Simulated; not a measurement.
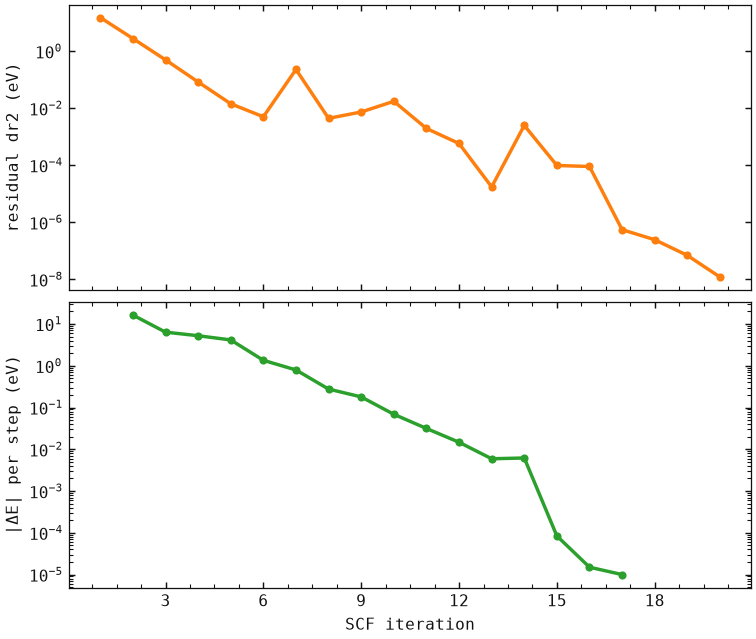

Figure. SCF iterations of a calculation: density residual dr2, step-to-step change of the Harris–Foulkes energy. EuAgAs (P6_3/mmc, 6 atoms in the cell); DFT PBE, scalar-relativistic, plane waves, PAW; cutoff 420 eV, 6×6×2 k-mesh, Gaussian smearing of 0.1 eV, collinear spins. Energy differences below 3 × 10⁻⁶ eV aren't drawn. dr2 is the charge part; the magnetisation has a residual of its own.

It converged, after 20 iterations. The residual falls unevenly and jumps up by a factor of two or more 3 times on the way down, most sharply at step 14 (by a factor of about 100). The program keeps the magnetisation out of the quasi-Newton mixer until iteration 12 and then restarts the mixer with it. From the first spectrum the program read the system as a metal and chose the Kerker preconditioner. The residual starts near 20 and ends near 10⁻⁸ eV.

Time and hardware: the PBE single point behind this (6 atoms in its input) took 2.3 s of wall time on 8 threads of AMD EPYC 9R45 (Zen 5), with a peak memory of 0.98 GiB. The host was shared, and the program was a development build.
